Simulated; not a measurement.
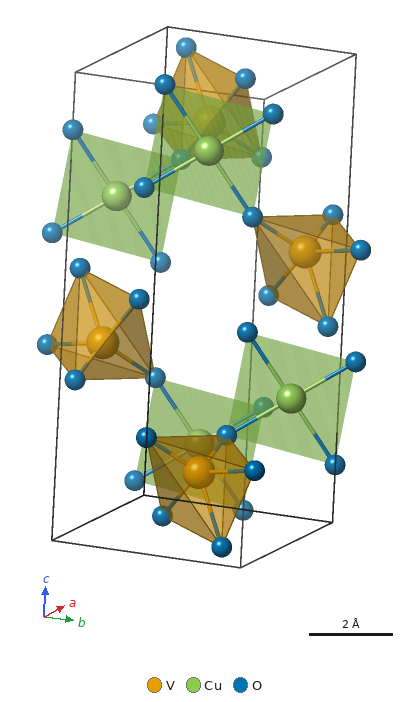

Fig. 1: The starting structure (polyhedral view of the cell of the calculation, seen at an oblique angle; polyhedra are completed across the faces of the cell).

## V$_{2}$CuO$_{6}$: geometry relaxation (part 1 of 4)

- system: V$_{2}$CuO$_{6}$ (P-1, 18 atoms in the cell)
- method: DFT PBE, scalar-relativistic, plane waves, PAW, spin-polarised

The structure derives from a Materials Project entry. Figures and captions count atoms from 1; the log counts them from 0 in places.

### Input
```yaml
crystal:
  lattice:
    - [-3.5459578749, 0.0, 0.0]
    - [-1.6054994799, -4.5828623718, 0.0]
    - [-0.9135597333, 0.0304915248, 12.0671182844]
  atoms:
    - { symbol: V, position: [-0.2173849877, -0.6132816479, 0.0921107899] }
    - { symbol: V, position: [-0.7826150123, -0.8867183521, 0.4078892101] }
    - { symbol: Cu, position: [0.0, -0.25, 0.25], spin: 0.63 }
    - { symbol: O, position: [-0.0993475044, -0.9547512652, 0.135280593] }
    - { symbol: O, position: [-0.9006524956, -0.5452487348, 0.364719407] }
    - { symbol: O, position: [-0.2671058136, -0.4534841656, 0.185620033] }
    - { symbol: O, position: [-0.7328941864, -1.0465158344, 0.3143799671] }
    - { symbol: O, position: [-0.2645800091, -0.9513400375, 0.4468724349] }
    - { symbol: O, position: [-0.7354199909, -0.5486599625, 0.0531275651] }
    - { symbol: V, position: [-0.2173849877, -0.1132816479, 0.5921107899] }
    - { symbol: V, position: [-0.7826150123, -0.3867183521, 0.9078892101] }
    - { symbol: Cu, position: [0.0, 0.25, 0.75], spin: -0.63 }
    - { symbol: O, position: [-0.0993475044, -0.4547512652, 0.635280593] }
    - { symbol: O, position: [-0.9006524956, -0.0452487348, 0.8647194071] }
    - { symbol: O, position: [-0.2671058136, 0.0465158344, 0.685620033] }
    - { symbol: O, position: [-0.7328941864, -0.5465158344, 0.814379967] }
    - { symbol: O, position: [-0.2645800091, -0.4513400375, 0.9468724349] }
    - { symbol: O, position: [-0.7354199909, -0.0486599625, 0.5531275651] }
basis:
  ecutwfc: 420
  ecutrho_ratio: 4
kpoints:
  mp_grid: { grid: [8, 6, 2] }
hamiltonian:
  xc: pbe
scf:
  occupations: { method: gaussian, width: 0.05 }
output:
  forces: true
  stress: true
  eigenvalues: true
  populations: true
  efg:
    contact_densities: true
    quadrupole_moments_barn: { Cu: -0.22, V: -0.052, O: -0.02558 }
magnetization:
  spin_polarized: true
relax:
  f_tol: 0.01
  max_steps: 40
```

Run on 4 threads of AMD EPYC (Zen 3), 189 GiB of memory available, shared host.

Run as:
```bash
dft run input.yaml --threads 4 --pin off --max-ram 10240MiB --backend cpu --events-out ev --progress --plain --runs-dir out
```

### The program's output
```
Warning: output.stress: scf.convergence.dr2_threshold = 1e-7 eV (the SCF's general default) is looser than the 1.8e-9 eV advised for a printed stress (1e-10 eV for each atom of the cell: 18). What an SCF threshold leaves in a stress goes as its square root, and in the free energy as the threshold itself, and one threshold admits the most on a small cell: of the crystals measured, under no hybrid functional and no lock of the moments, on runs that ended without the residual-converged pass, on stresses that held no estimate of that error, the worst erred by over 100 MPa in a component at 1e-7 eV an atom and by under 5 at 1e-10. Every solve of this run answers to scf.convergence.dr2_threshold, and the tensor of one is reported: a single SCF on the reported geometry and on this run's grids (its basis.xc_grid and basis.ecutrho_ratio typed), with scf.convergence.dr2_threshold at 1.8e-9 eV or tighter, prints it and tightens no other solve. Else set scf.convergence.dr2_threshold to 1.8e-9 eV or tighter. The threshold is an SCF's pass mark: one that does not reach it within its budget of iterations ends unconverged, or closes short of it on a stop that the run arms, and scf.convergence.dr2_threshold's page says what that costs each kind of run
Engine: dft, x86_64-unknown-linux-gnu
Pseudopotentials: kind: paw
Pseudopotential: V, paw, valence charge 13, recommended cutoff 420 eV (normal), V.paw
Pseudopotential: Cu, paw, valence charge 19, recommended cutoff 420 eV (normal), Cu.paw
Pseudopotential: O, paw, valence charge 6, recommended cutoff 420 eV (normal), O.paw
Functional definition: PBE
  parameter kappa = 0.804
  parameter beta = 0.06672455060314922
  exchange = pbe_x(kappa = kappa, mu = beta*pi^2/3)
  correlation = pbe_c(beta = beta)
Crystal: 18 atoms, lattice volume = 196.098 Å³
Basis set: ecut = 420 eV, 3807 PW (Γ), exchange–correlation on 48×72×162 points (8 copies of the dense FFT grid, shifted against one another)
Bands: 100, of which v1, the nominal top of the filled ones, is band 81 counted from 1 (80 counted from 0)
Symmetry: 2 space group operations
Space group: P-1 (ITA 2), of the structure as read, at distance tolerance 5.8e-5 Å
Magnetic group: BNS 2.7 (UNI 7), of the structure as read, at distance tolerance 5.8e-5 Å
k-points: 52 of 96
Non-local potential: V, projectors of the file, l = 0: 3, l = 1: 2, l = 2: 3, l = 3: 1
Non-local potential: Cu, projectors of the file, l = 0: 3, l = 1: 2, l = 2: 3, l = 3: 1
Non-local potential: O, projectors of the file, l = 0: 2, l = 1: 2, l = 2: 1
PAW form: soft (Blöchl's): semilocal exchange-correlation on the pseudo side does not see the compensation charge
PAW one-centre angular grid: V, 590 points (default); XC on 64 Gauss nodes
PAW one-centre angular grid: Cu, 590 points (default); XC on 64 Gauss nodes
PAW one-centre angular grid: O, 110 points (default); XC on 64 Gauss nodes
Initial density: superposition of atomic densities (chi_scale 0.1, normalization cell, long waves kept (reshape's long-wave potential 0.05 eV rms))
Starting moments: Σ|m| = 1.26 μB on 2 of 18 sites
Starting magnetic order: antiferromagnet; a translation exchanges its spin sublattices: spin-degenerate at every k-point
Initial wavefunctions: pseudopotential atomic-orbital guess
Functional: x = pbe(κ = 0.804, μ = 0.2195149727645171), c = pbe(β = 0.06672455060314922)
the translation (0, 0.5, 0.5) carries every atom to within crystal.symmetry.tolerance of an atom of its element with the starting moment reversed, but both spin channels are solved: the dense FFT box has an odd point count along it
SCF iter   1: F=—  HF=-31704.847656 eV  |F-HF|=—  |Δ(HF+E_count)|=         —  Δρ=5.52e-2 (↑5.52e-2 ↓5.52e-2)  dr2=3.01e1  dr2_m=2.11e-1  M=0.000 μB ∫|m|=1.773 μB  β_m=0.30  ethr=3.10e-3  ⟨swp⟩=5.1  Hψ=34373  notcnv=0  defer=512
preconditioner: auto → Kerker (q_TF=auto, 2.643 Å⁻¹)  [metal: Δε(μ)=0.030 eV  Ē_g=10.463 eV  σ=0.050 eV  W_gap=0.32  n_scr=56 (ndim 8)  ℏωp=28.3 eV  f_vac=0.049  D(μ)=4.90/eV (n_scr^D=36)]
spin=Collinear: Kerker preconditioning applied to the charge; magnetization (m = ρ↑ − ρ↓) channel mixes plain (no charge-response kernel on spin).
SCF iter   2: F=—  HF=-31701.534582 eV  |F-HF|=—  |Δ(HF+E_count)|=    3.31e0  Δρ=3.54e-2 (↑3.54e-2 ↓3.54e-2)  dr2=1.09e1  dr2_m=1.72e-1  M=-0.000 μB ∫|m|=1.976 μB  β_m=1.00  ethr=3.10e-3  ⟨swp⟩=2.3  Hψ=17388  notcnv=0  defer=1260
preconditioner: auto → Resta (q_TF=auto, 2.643 Å⁻¹)  ε∞=7.9  [insulator: Δε(μ)=0.138 eV  Ē_g=10.815 eV  σ=0.050 eV  W_gap=0.94  n_scr=56 (ndim 8)  ℏωp=28.3 eV  f_vac=0.049  D(μ)=0.31/eV (n_scr^D=2)  ε∞_Penn≈7.9]
spin=Collinear: Resta preconditioning applied to the charge; magnetization (m = ρ↑ − ρ↓) channel mixes plain (no charge-response kernel on spin).
SCF iter   3: F=—  HF=-31699.462076 eV  |F-HF|=—  |Δ(HF+E_count)|=    2.07e0  Δρ=1.65e-2 (↑1.65e-2 ↓1.65e-2)  dr2=3.54e0  dr2_m=3.82e-3  M=-0.000 μB ∫|m|=2.045 μB  β_m=0.30  ethr=3.10e-3  ⟨swp⟩=2.0  Hψ=15784  notcnv=0  defer=1260
SCF iter   4: F=—  HF=-31698.908650 eV  |F-HF|=—  |Δ(HF+E_count)|=   5.53e-1  Δρ=9.99e-3 (↑9.98e-3 ↓9.99e-3)  dr2=5.84e-1  dr2_m=5.80e-3  M=0.000 μB ∫|m|=2.050 μB  β_m=0.30  ethr=2.19e-3  ⟨swp⟩=2.1  Hψ=16958  notcnv=0  defer=1220
SCF iter   5: F=—  HF=-31698.916850 eV  |F-HF|=—  |Δ(HF+E_count)|=   8.20e-3  Δρ=4.95e-3 (↑4.95e-3 ↓4.95e-3)  dr2=1.66e-1  dr2_m=2.26e-3  M=-0.000 μB ∫|m|=2.062 μB  β_m=1.00  ethr=3.60e-4  ⟨swp⟩=2.0  Hψ=14560  notcnv=0  defer=1220
SCF iter   6: F=—  HF=-31698.975325 eV  |F-HF|=—  |Δ(HF+E_count)|=   5.85e-2  Δρ=2.67e-3 (↑2.67e-3 ↓2.67e-3)  dr2=3.91e-2  dr2_m=6.98e-4  M=0.000 μB ∫|m|=2.068 μB  β_m=0.30  ethr=1.03e-4  ⟨swp⟩=2.0  Hψ=17112  notcnv=0  defer=1220
SCF iter   7: F=—  HF=-31698.988306 eV  |F-HF|=—  |Δ(HF+E_count)|=   1.30e-2  Δρ=1.52e-3 (↑1.52e-3 ↓1.52e-3)  dr2=1.35e-2  dr2_m=8.60e-5  M=0.000 μB ∫|m|=2.072 μB  β_m=1.00  ethr=2.41e-5  ⟨swp⟩=2.4  Hψ=13198  notcnv=0  defer=1194
SCF iter   8: F=—  HF=-31699.002020 eV  |F-HF|=—  |Δ(HF+E_count)|=   1.37e-2  Δρ=6.10e-4 (↑6.10e-4 ↓6.10e-4)  dr2=2.99e-3  dr2_m=1.38e-5  M=0.000 μB ∫|m|=2.075 μB  β_m=1.00  ethr=8.34e-6  ⟨swp⟩=2.0  Hψ=17264  notcnv=0  defer=1194
SCF iter   9: F=—  HF=-31699.007181 eV  |F-HF|=—  |Δ(HF+E_count)|=   5.16e-3  Δρ=4.52e-4 (↑4.52e-4 ↓4.52e-4)  dr2=9.61e-4  dr2_m=3.87e-5  M=0.000 μB ∫|m|=2.077 μB  β_m=1.00  ethr=1.85e-6  ⟨swp⟩=2.0  Hψ=14057  notcnv=0  defer=1194
SCF iter  10: F=—  HF=-31699.009749 eV  |F-HF|=—  |Δ(HF+E_count)|=   2.57e-3  Δρ=3.00e-4 (↑3.00e-4 ↓3.00e-4)  dr2=3.85e-4  dr2_m=3.63e-5  M=0.000 μB ∫|m|=2.079 μB  β_m=1.00  ethr=5.93e-7  ⟨swp⟩=2.0  Hψ=16793  notcnv=0  defer=1194
SCF iter  11: F=—  HF=-31699.010583 eV  |F-HF|=—  |Δ(HF+E_count)|=   8.34e-4  Δρ=2.13e-4 (↑2.13e-4 ↓2.13e-4)  dr2=2.42e-4  dr2_m=9.00e-6  M=0.000 μB ∫|m|=2.080 μB  β_m=1.00  ethr=2.37e-7  ⟨swp⟩=2.0  Hψ=14036  notcnv=0  defer=1194
SCF iter  12: F=—  HF=-31699.010981 eV  |F-HF|=—  |Δ(HF+E_count)|=   3.98e-4  Δρ=6.39e-5 (↑6.39e-5 ↓6.38e-5)  dr2=3.04e-5  dr2_m=3.70e-7  M=0.000 μB ∫|m|=2.080 μB  β_m=0.30  ethr=1.50e-7  ⟨swp⟩=2.0  Hψ=14008  notcnv=0  defer=1194
Mixer restart at iter 12: flushing history
spin-set hold released at iteration 12 (site moments contracting): the magnetisation degrees of freedom join the quasi-Newton model from the next iteration; the mixer history was flushed
SCF iter  13: F=—  HF=-31699.011206 eV  |F-HF|=—  |Δ(HF+E_count)|=   2.25e-4  Δρ=5.34e-5 (↑5.34e-5 ↓5.34e-5)  dr2=1.97e-5  dr2_m=9.38e-7  M=0.000 μB ∫|m|=2.080 μB  β_m=0.65  ethr=1.88e-8  ⟨swp⟩=2.0  Hψ=17630  notcnv=0  defer=1194
SCF iter  14: F=—  HF=-31699.011453 eV  |F-HF|=—  |Δ(HF+E_count)|=   2.47e-4  Δρ=4.46e-5 (↑4.46e-5 ↓4.31e-5)  dr2=9.78e-6  dr2_m=1.15e-6  M=0.000 μB ∫|m|=2.081 μB  β_m=0.66  ethr=1.21e-8  ⟨swp⟩=2.2  Hψ=17654  notcnv=0  defer=1194
SCF iter  15: F=—  HF=-31699.011453 eV  |F-HF|=—  |Δ(HF+E_count)|=   2.73e-7  Δρ=3.03e-5 (↑2.96e-5 ↓3.03e-5)  dr2=5.37e-6  dr2_m=2.53e-7  M=0.000 μB ∫|m|=2.081 μB  β_m=0.64  ethr=6.04e-9  ⟨swp⟩=2.0  Hψ=14166  notcnv=0  defer=1194
iter 16 did not close the SCF: its close was put off until two iterations running show no level that it waits for move by more than its bar (scf_convergence_deferred on its scf_iter line)
SCF iter  16: F=-31699.011453 eV  HF=-31699.011453 eV  |F-HF|=3.79e-7  |Δ(HF+E_count)|=   1.85e-7  Δρ=1.37e-5 (↑1.37e-5 ↓1.34e-5)  dr2=1.00e-6  dr2_m=9.72e-8  M=0.000 μB ∫|m|=2.081 μB  β_m=0.63  ethr=1.54e-9  ⟨swp⟩=9.3  Hψ=43335  notcnv=0
SCF iter  17: F=-31699.011453 eV  HF=-31699.011453 eV  |F-HF|=2.33e-7  |Δ(HF+E_count)|=   1.77e-7  Δρ=9.78e-6 (↑9.78e-6 ↓9.06e-6)  dr2=4.55e-7  dr2_m=1.97e-8  M=0.000 μB ∫|m|=2.081 μB  ethr=6.18e-10  ⟨swp⟩=2.3  Hψ=29984  notcnv=0
SCF 1 converged in 17 iterations: F = -31699.011453 eV  dr2 = 4.55e-7
  greatest PAW one-centre occupation: 1.000 electrons in one spin orbital (limit 2), on the Cu atom at site 2 (counted from 0), in its partial waves of l = 0
relax step   1: F+E_penalty+E_count = -31699.01145323 eV  Δ(F+E_penalty+E_count) = +0.000e0 eV  max|allowed force component| = 1.997e1 eV/Å  Δτ_max = 0.0000 Å  (17 SCF iters, dr2 threshold 2.50e-6 eV, accepted)
Initial density: handed on by an earlier stage of this run
Starting moments: Σ|m| = 1.26 μB on 2 of 18 sites; this step starts from the density that it was given
Initial wavefunctions: those handed on with the density
the translation (0, 0.5, 0.5) carries every atom to within crystal.symmetry.tolerance of an atom of its element with the starting moment reversed, but both spin channels are solved: the dense FFT box has an odd point count along it
iter 1 solved again at ethr=1.13e-3 eV; its pass at ethr=3.10e-3 eV (dr2=1.83e0 eV) is discarded
SCF iter   1: F=—  HF=-31708.957191 eV  |F-HF|=—  |Δ(HF+E_count)|=         —  Δρ=1.76e-2 (↑1.76e-2 ↓1.76e-2)  dr2=1.83e0  dr2_m=1.91e-2  M=0.000 μB ∫|m|=2.083 μB  β_m=0.30  ethr=1.13e-3  ⟨swp⟩=1.0  Hψ=38487  notcnv=0  defer=259
preconditioner: auto → Resta (q_TF=auto, 2.643 Å⁻¹)  ε∞=8.3  [insulator: Δε(μ)=0.501 eV  Ē_g=10.463 eV  σ=0.050 eV  W_gap=1.00  n_scr=56 (ndim 8)  ℏωp=28.3 eV  f_vac=0.131  D(μ)=0.00/eV (n_scr^D=0)  ε∞_Penn≈8.3]
spin=Collinear: Resta preconditioning applied to the charge; magnetization (m = ρ↑ − ρ↓) channel mixes plain (no charge-response kernel on spin).
SCF iter   2: F=—  HF=-31708.807764 eV  |F-HF|=—  |Δ(HF+E_count)|=   1.49e-1  Δρ=1.05e-2 (↑1.05e-2 ↓1.05e-2)  dr2=3.63e-1  dr2_m=9.89e-3  M=0.000 μB ∫|m|=2.080 μB  β_m=0.38  ethr=1.13e-3  ⟨swp⟩=2.0  Hψ=14030  notcnv=0  defer=259
SCF iter   3: F=—  HF=-31708.796596 eV  |F-HF|=—  |Δ(HF+E_count)|=   1.12e-2  Δρ=5.84e-3 (↑5.84e-3 ↓5.84e-3)  dr2=1.94e-1  dr2_m=3.28e-3  M=0.000 μB ∫|m|=2.080 μB  β_m=0.43  ethr=2.24e-4  ⟨swp⟩=2.0  Hψ=15668  notcnv=0  defer=1102
SCF iter   4: F=—  HF=-31708.793397 eV  |F-HF|=—  |Δ(HF+E_count)|=   3.20e-3  Δρ=1.93e-3 (↑1.93e-3 ↓1.93e-3)  dr2=1.65e-2  dr2_m=6.52e-4  M=0.000 μB ∫|m|=2.082 μB  β_m=0.48  ethr=1.20e-4  ⟨swp⟩=2.0  Hψ=14784  notcnv=0  defer=1102
SCF iter   5: F=—  HF=-31708.794076 eV  |F-HF|=—  |Δ(HF+E_count)|=   6.79e-4  Δρ=1.03e-3 (↑1.03e-3 ↓1.03e-3)  dr2=5.04e-3  dr2_m=9.25e-5  M=0.000 μB ∫|m|=2.079 μB  β_m=0.47  ethr=1.02e-5  ⟨swp⟩=2.0  Hψ=15304  notcnv=0  defer=1136
SCF iter   6: F=—  HF=-31708.793947 eV  |F-HF|=—  |Δ(HF+E_count)|=   1.29e-4  Δρ=4.02e-4 (↑4.02e-4 ↓4.02e-4)  dr2=9.95e-4  dr2_m=1.26e-5  M=0.000 μB ∫|m|=2.081 μB  β_m=0.52  ethr=3.11e-6  ⟨swp⟩=2.1  Hψ=18162  notcnv=0  defer=1136
SCF iter   7: F=—  HF=-31708.794211 eV  |F-HF|=—  |Δ(HF+E_count)|=   2.64e-4  Δρ=2.28e-4 (↑2.28e-4 ↓2.27e-4)  dr2=2.76e-4  dr2_m=5.73e-6  M=0.000 μB ∫|m|=2.080 μB  β_m=0.69  ethr=6.14e-7  ⟨swp⟩=2.0  Hψ=13920  notcnv=0  defer=1136
SCF iter   8: F=—  HF=-31708.794344 eV  |F-HF|=—  |Δ(HF+E_count)|=   1.33e-4  Δρ=6.22e-5 (↑6.12e-5 ↓6.22e-5)  dr2=2.99e-5  dr2_m=3.91e-7  M=0.000 μB ∫|m|=2.080 μB  β_m=0.81  ethr=1.70e-7  ⟨swp⟩=2.0  Hψ=13920  notcnv=0  defer=1136
SCF iter   9: F=-31708.794358 eV  HF=-31708.794359 eV  |F-HF|=6.03e-7  |Δ(HF+E_count)|=   1.51e-5  Δρ=2.82e-5 (↑2.40e-5 ↓2.82e-5)  dr2=4.34e-6  dr2_m=1.06e-7  M=0.000 μB ∫|m|=2.080 μB  ethr=1.85e-8  ⟨swp⟩=8.7  Hψ=34980  notcnv=0
SCF 2 converged in 9 iterations: F = -31708.794358 eV  dr2 = 4.34e-6
relax step   2: F+E_penalty+E_count = -31708.79435831 eV  Δ(F+E_penalty+E_count) = -9.783e0 eV  max|allowed force component| = 7.642e0 eV/Å  Δτ_max = 0.1601 Å  (9 SCF iters, dr2 threshold 1.00e-4 eV, accepted)
[... from here on the SCF iterations and repeated set-up lines of each step are left out, up to the last step ...]
SCF 3 converged in 9 iterations: F = -31712.444662 eV  dr2 = 2.15e-5
relax step   3: F+E_penalty+E_count = -31712.44466182 eV  Δ(F+E_penalty+E_count) = -3.650e0 eV  max|allowed force component| = 2.038e0 eV/Å  Δτ_max = 0.1951 Å  (9 SCF iters, dr2 threshold 1.00e-4 eV, accepted)
SCF 4 converged in 9 iterations: F = -31713.487877 eV  dr2 = 1.21e-5
relax step   4: F+E_penalty+E_count = -31713.48787725 eV  Δ(F+E_penalty+E_count) = -1.043e0 eV  max|allowed force component| = 6.313e-1 eV/Å  Δτ_max = 0.2000 Å  (9 SCF iters, dr2 threshold 1.00e-4 eV, accepted)
SCF 5 converged in 8 iterations: F = -31713.693204 eV  dr2 = 2.36e-5
relax step   5: F+E_penalty+E_count = -31713.69320448 eV  Δ(F+E_penalty+E_count) = -2.053e-1 eV  max|allowed force component| = 2.736e-1 eV/Å  Δτ_max = 0.1908 Å  (8 SCF iters, dr2 threshold 2.83e-5 eV, accepted)
SCF 6 converged in 9 iterations: F = -31713.719014 eV  dr2 = 1.43e-6
relax step   6: F+E_penalty+E_count = -31713.71901396 eV  Δ(F+E_penalty+E_count) = -2.581e-2 eV  max|allowed force component| = 9.654e-2 eV/Å  Δτ_max = 0.0361 Å  (9 SCF iters, dr2 threshold 7.19e-6 eV, accepted)
SCF 7 converged in 7 iterations: F = -31713.721684 eV  dr2 = 9.03e-7
relax step   7: F+E_penalty+E_count = -31713.72168384 eV  Δ(F+E_penalty+E_count) = -2.670e-3 eV  max|allowed force component| = 3.278e-2 eV/Å  Δτ_max = 0.0153 Å  (7 SCF iters, dr2 threshold 1.16e-6 eV, accepted)
SCF 8 converged in 7 iterations: F = -31713.722213 eV  dr2 = 8.70e-8
relax step   8: F+E_penalty+E_count = -31713.72221282 eV  Δ(F+E_penalty+E_count) = -5.290e-4 eV  max|allowed force component| = 2.028e-2 eV/Å  Δτ_max = 0.0041 Å  (7 SCF iters, dr2 threshold 1.24e-7 eV, accepted)
SCF 9 converged in 7 iterations: F = -31713.722176 eV  dr2 = 4.64e-8
relax step   9: F+E_penalty+E_count = -31713.72217601 eV  Δ(F+E_penalty+E_count) = +3.681e-5 eV  max|allowed force component| = 1.669e-2 eV/Å  Δτ_max = 0.0025 Å  (7 SCF iters, rejected (line search))
SCF 10 converged in 7 iterations: F = -31713.722213 eV  dr2 = 4.17e-8
relax step  10: F+E_penalty+E_count = -31713.72221285 eV  Δ(F+E_penalty+E_count) = -2.848e-8 eV  max|allowed force component| = 2.031e-2 eV/Å  Δτ_max = 0.0000 Å  (7 SCF iters, accepted)
SCF 11 converged in 7 iterations: F = -31713.722170 eV  dr2 = 4.80e-8
relax step  11: F+E_penalty+E_count = -31713.72216958 eV  Δ(F+E_penalty+E_count) = +4.326e-5 eV  max|allowed force component| = 1.587e-2 eV/Å  Δτ_max = 0.0027 Å  (7 SCF iters, dr2 threshold 1.58e-7 eV, rejected (line search))
SCF iter   1: F=—  HF=-31713.721939 eV  |F-HF|=—  |Δ(HF+E_count)|=         —  Δρ=1.36e-4 (↑1.36e-4 ↓1.34e-4)  dr2=1.30e-4  dr2_m=8.94e-7  M=-0.000 μB ∫|m|=2.009 μB  β_m=0.30  ethr=8.06e-7  ⟨swp⟩=2.0  Hψ=18720  notcnv=0  defer=1
preconditioner: auto → Resta (q_TF=auto, 2.643 Å⁻¹)  ε∞=10.5  [insulator: Δε(μ)=0.433 eV  Ē_g=9.189 eV  σ=0.050 eV  W_gap=1.00  n_scr=56 (ndim 8)  ℏωp=28.3 eV  f_vac=0.080  D(μ)=0.00/eV (n_scr^D=0)  ε∞_Penn≈10.5]
spin=Collinear: Resta preconditioning applied to the charge; magnetization (m = ρ↑ − ρ↓) channel mixes plain (no charge-response kernel on spin).
SCF iter   2: F=—  HF=-31713.721930 eV  |F-HF|=—  |Δ(HF+E_count)|=   8.17e-6  Δρ=8.84e-5 (↑8.80e-5 ↓8.84e-5)  dr2=4.22e-5  dr2_m=4.29e-7  M=0.000 μB ∫|m|=2.009 μB  β_m=0.40  ethr=8.03e-8  ⟨swp⟩=1.0  Hψ=11960  notcnv=0  defer=1
SCF iter   3: F=—  HF=-31713.722248 eV  |F-HF|=—  |Δ(HF+E_count)|=   3.17e-4  Δρ=5.67e-5 (↑5.62e-5 ↓5.67e-5)  dr2=2.35e-5  dr2_m=1.62e-7  M=-0.000 μB ∫|m|=2.009 μB  β_m=0.46  ethr=2.61e-8  ⟨swp⟩=2.2  Hψ=12888  notcnv=0  defer=1
SCF iter   4: F=—  HF=-31713.722246 eV  |F-HF|=—  |Δ(HF+E_count)|=   1.35e-6  Δρ=2.16e-5 (↑2.14e-5 ↓2.16e-5)  dr2=2.68e-6  dr2_m=5.54e-8  M=-0.000 μB ∫|m|=2.009 μB  β_m=0.44  ethr=1.45e-8  ⟨swp⟩=2.1  Hψ=13148  notcnv=0  defer=1
SCF iter   5: F=—  HF=-31713.722246 eV  |F-HF|=—  |Δ(HF+E_count)|=   2.57e-7  Δρ=1.23e-5 (↑1.23e-5 ↓1.13e-5)  dr2=8.88e-7  dr2_m=1.41e-8  M=0.000 μB ∫|m|=2.009 μB  β_m=0.42  ethr=1.65e-9  ⟨swp⟩=2.0  Hψ=17380  notcnv=0  defer=1
SCF iter   6: F=—  HF=-31713.722246 eV  |F-HF|=—  |Δ(HF+E_count)|=   1.03e-7  Δρ=4.68e-6 (↑4.67e-6 ↓4.68e-6)  dr2=1.39e-7  dr2_m=1.32e-9  M=-0.000 μB ∫|m|=2.009 μB  β_m=0.56  ethr=5.48e-10  ⟨swp⟩=2.0  Hψ=12714  notcnv=0  defer=1
SCF iter   7: F=-31713.722246 eV  HF=-31713.722246 eV  |F-HF|=1.19e-8  |Δ(HF+E_count)|=   7.45e-9  Δρ=2.46e-6 (↑2.44e-6 ↓2.46e-6)  dr2=4.47e-8  dr2_m=2.31e-10  M=-0.000 μB ∫|m|=2.009 μB  ethr=6.17e-11  ⟨swp⟩=6.0  Hψ=31478  notcnv=0
SCF 12 converged in 7 iterations: F = -31713.722246 eV  dr2 = 4.47e-8
relax step  12: F+E_penalty+E_count = -31713.72224580 eV  Δ(F+E_penalty+E_count) = -3.295e-5 eV  max|allowed force component| = 7.765e-4 eV/Å  Δτ_max = 0.0007 Å  (7 SCF iters, accepted)
```
